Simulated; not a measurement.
# Phonons of BAs, coloured by their Grüneisen parameters

BAs in the cubic space group F4̄3m, a = 4.748 Å. Phonons computed with LDA in Quantum ESPRESSO and phonopy from the forces in 3 × 3 × 3 supercells with displaced atoms (a plane-wave cutoff of 544 eV and 9 × 9 × 9 k-points for the unit cell).

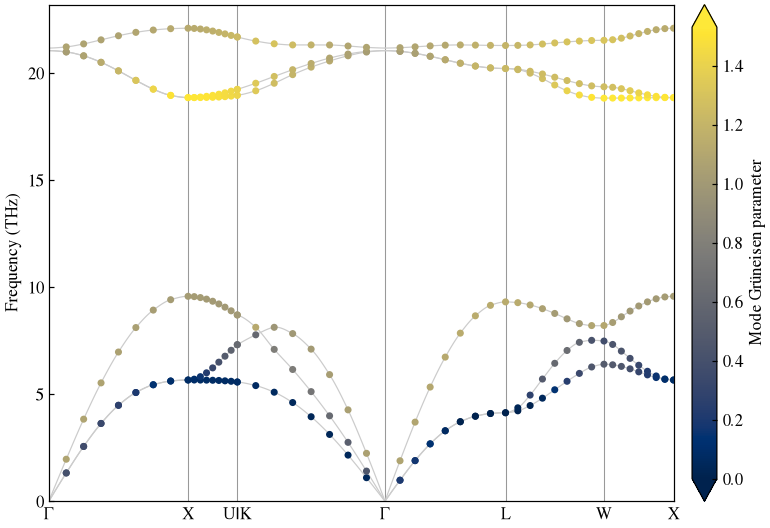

The Grüneisen parameter of a mode, −d ln ω / d ln V, tells how its frequency responds to a change of volume; here it comes from phonons at 98.5 and 101.5 % of the volume. Apart from Γ itself it runs on this path from −0.11 (at L, 4.13 THz) to 1.53 (at W, 18.83 THz).

Measured cost of this study's runs, whether or not they are used above (LDA, BAs, cutoff 40 Ry), on shared hosts:

| program | run | atoms | k-mesh | supercell | hardware | runs | wall time |
| --- | --- | --- | --- | --- | --- | --- | --- |
| Quantum ESPRESSO's pw.x | SCF | 2 | 6×6×6 | – | 8 MPI ranks of Arm Neoverse V2 | 1 | 1.1 s |
| Quantum ESPRESSO's pw.x | cell relaxation | 2 | 10×10×10 | – | 8 MPI ranks of Arm Neoverse V2 | 1 | 4.2 s |
| Quantum ESPRESSO's pw.x | SCF | 2 | 12×12×12 | – | 8 MPI ranks of Arm Neoverse V2 | 6 | 1.8 to 1.9 s each |
| Quantum ESPRESSO's ph.x | phonons by linear response | 2 | 12×12×12 | – | 8 MPI ranks of Arm Neoverse V2 | 6 | 13 to 14 s each |
| Quantum ESPRESSO's pw.x | SCF | 54 in the unit cell | 3×3×3 | 3×3×3 | 4 MPI ranks of Arm Neoverse V2 | 7 | 11 to 12 min each |

Each time is that of one step. Some steps read the files of earlier runs, which need not all be listed here.

[This study's Quantum ESPRESSO runs used version 7.5.]
